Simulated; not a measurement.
# CBrF3 (P2_1/c): the gap up the ladder of methods, part 3 of 3

What gap does each level of theory give for CBrF3 (P2_1/c), and in what time?

Density functionals, hybrids and G0W0, plane waves, PAW. Known limits of the many-body steps: finite bands, screening cutoff and k mesh; no spin-orbit coupling in G0W0; screening cutoff under 40 eV in some runs.

So far. Step 11 (G0W0@HSE06, 2×2×2 mesh, 1052 empty bands, screening to …): Over all 8 irreducible mesh points the G0W0 gap is 9.650 eV, from k = (-0.500, -0.500, 0.000) to k = Γ. The HSE06 gap of this run on the mesh is 6.463 eV. The two states that bound the G0W0 gap lie that far apart at the start, so the correction of the gap is 9.650 − 6.463 = +3.187 eV. G0W0@HSE06 against G0W0@PBE with 1116 bands: 9.650 − 9.031 = +0.619 eV, with the same mesh, files and cutoffs, and both edges at the same k points.

In doubt: masses and optical values from hybrid runs of this build are listed as unsure (step 11), which bears on the screening that GW takes from such a start.

## (13) The ladder

Each gap is the least one over the points named; times are wall times on shared hosts, not benchmarks. A G0W0 time includes the run's own self-consistent start. Runs with listed points see these and the mesh alone, so an edge that moves elsewhere is missed. Rows marked * are further runs, not shown as steps, whose inputs differ from the G0W0 step on the same start in the columns given; solver thresholds can differ too.

```tsv
level	mesh	files, cutoff	bands summed, screening	points	gap (eV)	valence top	conduction bottom	least direct gap (eV)	time
LDA	4×4×4	soft_1 PAW, 420 eV	-	mesh and listed points	4.765	(-0.500, 0.350, 0.000)	Γ	4.825	17 s
PBEsol	4×4×4	soft_1 PAW, 420 eV	-	mesh and listed points	4.877	(-0.500, 0.350, 0.000)	Γ	4.935	8.1 s
PBE	4×4×4	soft_1 PAW, 420 eV	-	mesh and path	4.897	(-0.500, 0.350, 0.000)	Γ	4.954	18 s
PBE+SOC	4×4×4	soft_1 PAW, 420 eV	-	mesh and listed points	4.849	(-0.500, 0.350, 0.000)	Γ	4.875	20 s
r2SCAN	4×4×4	soft_1 PAW, 500 eV	-	mesh and listed points	5.369	(-0.500, 0.350, 0.000)	Γ	5.425	16 s
HSE06	2×4×2	soft_1 PAW, 420 eV	-	mesh and listed points	6.446	(-0.500, 0.350, 0.000)	Γ	6.501	84 s
PBE0	2×4×2	soft_1 PAW, 420 eV	-	mesh and listed points	7.223	(-0.500, 0.350, 0.000)	Γ	7.279	79 s
DDH-PBE0	2×4×2	soft_1 PAW, 420 eV	-	mesh and listed points	9.189	(-0.500, 0.350, 0.000)	Γ	9.246	1.7 min
G0W0@PBE*	2×2×2	soft_1 PAW, 420 eV	236, 36 eV	all 8 irreducible mesh points	9.127	(-0.500, -0.500, 0.000)	Γ	9.197	14 s
G0W0@PBE*	2×2×2	soft_1 PAW, 420 eV	553, 72 eV	all 8 irreducible mesh points	9.050	(-0.500, -0.500, 0.000)	Γ	9.109	23 s
G0W0@PBE	2×2×2	soft_1 PAW, 420 eV	1116, 120 eV	all 8 irreducible mesh points	9.031	(-0.500, -0.500, 0.000)	Γ	9.084	82 s
G0W0@HSE06	2×2×2	soft_1 PAW, 420 eV	1116, 120 eV	all 8 irreducible mesh points	9.650	(-0.500, -0.500, 0.000)	Γ	9.707	3.5 min
G0W0@LDA	2×2×2	soft_1 PAW, 420 eV	1116, 120 eV	all 8 irreducible mesh points	8.831	(-0.500, -0.500, 0.000)	Γ	8.888	48 s
```

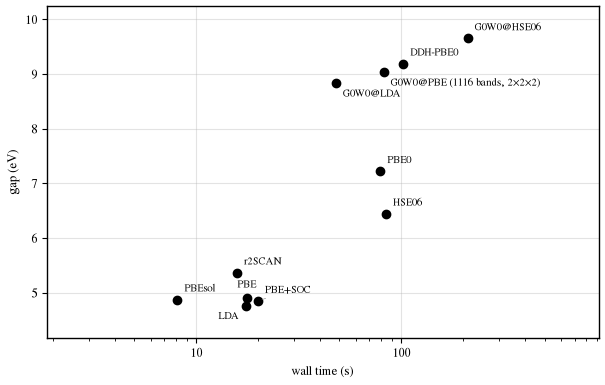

Gap against wall time for the runs shown as steps.

## (14) Summary of results

```
LDA, over mesh and listed points                                 : 4.765 eV
PBEsol, over mesh and listed points                              : 4.877 eV
PBE, over mesh and path                                          : 4.897 eV
PBE+SOC, over mesh and listed points                             : 4.849 eV
r2SCAN, over mesh and listed points                              : 5.369 eV
HSE06, over mesh and listed points                               : 6.446 eV
PBE0, over mesh and listed points                                : 7.223 eV
DDH-PBE0, over mesh and listed points                            : 9.189 eV
G0W0@PBE (1116 bands, 2×2×2), over all 8 irreducible mesh points : 9.031 eV
G0W0@HSE06, over all 8 irreducible mesh points                   : 9.650 eV
G0W0@LDA, over all 8 irreducible mesh points                     : 8.831 eV
known limits                                                     : finite bands, screening cutoff and k mesh; no spin-orbit coupling in G0W0; screening cutoff under 40 eV in some runs
```

The rows run from 4.765 eV (LDA) to 9.650 eV (G0W0@HSE06). They differ in mesh, plane-wave cutoff, bands and screening cutoff of G0W0 and the points over which the gap was sought as well as in level, so only pairs that share these are like for like. PBEsol against LDA: 4.877 − 4.765 = +0.112 eV, with the same mesh, files and cutoff, and both edges at the same k points. PBE against PBEsol: 4.897 − 4.877 = +0.020 eV, with the same mesh, files and cutoff, and both edges at the same k points. PBE+SOC against PBE: 4.849 − 4.897 = −0.048 eV, with the same mesh, set of files (read in its fully relativistic form for the spin-orbit run) and cutoff, and both edges at the same k points. The spin-orbit run sees mesh and listed points alone, so its gap is an upper bound: the coupling can move an edge off these points, and the change over the zone, its sign included where it is small, is not known. PBE0 against HSE06: 7.223 − 6.446 = +0.777 eV, with the same mesh, files and cutoff, and both edges at the same k points. DDH-PBE0 against PBE0: 9.189 − 7.223 = +1.966 eV, with the same mesh, files and cutoff, and both edges at the same k points. G0W0@HSE06 against G0W0@PBE with 1116 bands: 9.650 − 9.031 = +0.619 eV, with the same mesh, files and cutoffs, and both edges at the same k points. G0W0@LDA against G0W0@HSE06 with 1116 bands: 8.831 − 9.650 = −0.819 eV, with the same mesh, files and cutoffs, and both edges at the same k points. The dielectric-dependent hybrid took 0.459 of exact exchange, against 0.25 in PBE0. G0W0@PBE (1116 bands, 2×2×2) moves the gap of its own start on the mesh by 9.031 − 4.916 = +4.115 eV, between the same two levels. Over mesh and path, PBE puts the valence top at k = (-0.500, 0.350, 0.000), where no G0W0 correction was computed. The G0W0 gap over the whole zone is therefore not known from this run; at its settings it can only be equal to or under the 9.031 eV found, and no correction is carried over from another point. For the start itself the gap is 4.897 eV over mesh and path and 4.916 eV on the mesh of the G0W0 run, in runs that differ in mesh (4×4×4 and 2×2×2). G0W0@HSE06 moves the gap of its own start on the mesh by 9.650 − 6.463 = +3.187 eV, between the same two levels. Over mesh and listed points, HSE06 puts the valence top at k = (-0.500, 0.350, 0.000), where no G0W0 correction was computed. The G0W0 gap over the whole zone is therefore not known from this run; at its settings it can only be equal to or under the 9.650 eV found, and no correction is carried over from another point. For the start itself the gap is 6.446 eV over mesh and listed points and 6.463 eV on the mesh of the G0W0 run, in runs that differ in mesh (2×4×2 and 2×2×2). G0W0@LDA moves the gap of its own start on the mesh by 8.831 − 4.785 = +4.046 eV, between the same two levels. Over mesh and listed points, LDA puts the valence top at k = (-0.500, 0.350, 0.000), where no G0W0 correction was computed. The G0W0 gap over the whole zone is therefore not known from this run; at its settings it can only be equal to or under the 8.831 eV found, and no correction is carried over from another point. For the start itself the gap is 4.765 eV over mesh and listed points and 4.785 eV on the mesh of the G0W0 run, in runs that differ in mesh (4×4×4 and 2×2×2). What spin-orbit coupling does to the G0W0 levels was not computed, so no sum with the G0W0 gap is formed. For G0W0@PBE: from 236 bands and 36 eV to 1116 bands and 120 eV the gap moves by 9.031 − 9.127 = −0.096 eV (rung by rung 9.127, 9.050, 9.031 eV); bands and screening cutoff rise together, so their parts are not told apart. A line in one over the bands through the two highest rungs gives 9.031 + (9.031 − 9.050) × 553 / (1116 − 553) = 9.012 eV, and through the pair below 9.050 + (9.050 − 9.127) × 236 / (553 − 236) = 8.993 eV. The two agree within 0.03 eV and the same two states bound the gap in each rung, so 9.012 eV is taken as an estimate of the limit on this mesh. The other G0W0 rows are shown at one basis each (1116 bands), so their distance from the limit is not known here. The G0W0 runs are scalar-relativistic. No pair of G0W0 runs that differ in the mesh alone is shown (2×2×2 is a supercell whose nearest images lie 12 Å apart), so the error from the mesh is not known here. G0W0@PBE runs of this series with other atomic data on the same mesh, not shown as steps, give 9.042 eV (hard PAW, 1050 eV, 1644 bands, screening to 156 eV); where bands and cutoffs differ too, the part of the files is not isolated. A screening cutoff under 40 eV is crude: G0W0@PBE with 236 bands at 36 eV.

Wall times in the study that this comes from, which may hold more runs than are used here (CBrF3, 20 atoms), all on 1 × NVIDIA H100 80GB HBM3 (shared by up to 6 runs) with 2 threads of AMD EPYC 7R13 (Zen 3), shared host:

| run | level | k-mesh | cutoff | empty bands | screening cutoff | frequencies | wall time |
| --- | --- | --- | --- | --- | --- | --- | --- |
| SCF and bands | PBE | 4×4×4 | 420 eV | – | – | – | 18 s |
| G0W0 | PBE | 2×2×2 | 420 eV | 1052 | 120 eV | contour deformation | 82 s |
| SCF and bands | HSE06 | 2×4×2 | 420 eV | – | – | – | 84 s |
| SCF and bands | r2SCAN | 4×4×4 | 500 eV | – | – | – | 16 s |
| SCF and bands | PBE, spin-orbit | 4×4×4 | 420 eV | – | – | – | 20 s |
| G0W0 | PBE | 2×2×2 | 420 eV | 172 | 36 eV | contour deformation | 14 s |
| G0W0 | PBE | 2×2×2 | 420 eV | 489 | 72 eV | contour deformation | 23 s |
| G0W0 | HSE06 | 2×2×2 | 420 eV | 1052 | 120 eV | contour deformation | 3.5 min |
| G0W0 | PBE | 2×2×2 | 1050 eV | 1560 | 156 eV | contour deformation | 3.2 min |
| SCF and bands | PBE0 | 2×4×2 | 420 eV | – | – | – | 79 s |
| SCF and bands | LDA | 4×4×4 | 420 eV | – | – | – | 17 s |
| SCF and bands | PBEsol | 4×4×4 | 420 eV | – | – | – | 8.1 s |
| G0W0 | LDA | 2×2×2 | 420 eV | 1052 | 120 eV | contour deformation | 48 s |
| SCF and bands | dielectric-dependent PBE0 | 2×4×2 | 420 eV | – | – | – | 1.7 min |

[Paths, hosts, dates, memory and timing lines, banners, echoed tables and standing remarks are left out of the program output.]

[Logs are printed without paths, hosts, clocks, repeated set-up lines and the standing remarks that a program may print on its own settings, such as how far it seeks lower states.]

[Runs of the session that timed out or met a known fault of the program may be left out.]

[Cells called generated may have been cut or substituted from an entry of the Crystallography Open Database or the Materials Project.]

[Hosts, paths, dates, database ids (printed as entryN), source tags and the programs' standing remarks are cut or masked in the printed files.]

[Where an RPA ε∞ is given, it is that of the G0W0 mesh and is not shown converged in it. Names of k-points follow the symmetry that the program found, which can be lower than the space group named. Band edges on a path are those of the sampled points; other points can move an edge, and change direct to indirect where valleys lie close.]

[Hybrid gaps are those of their k-mesh and are not shown converged in it.]
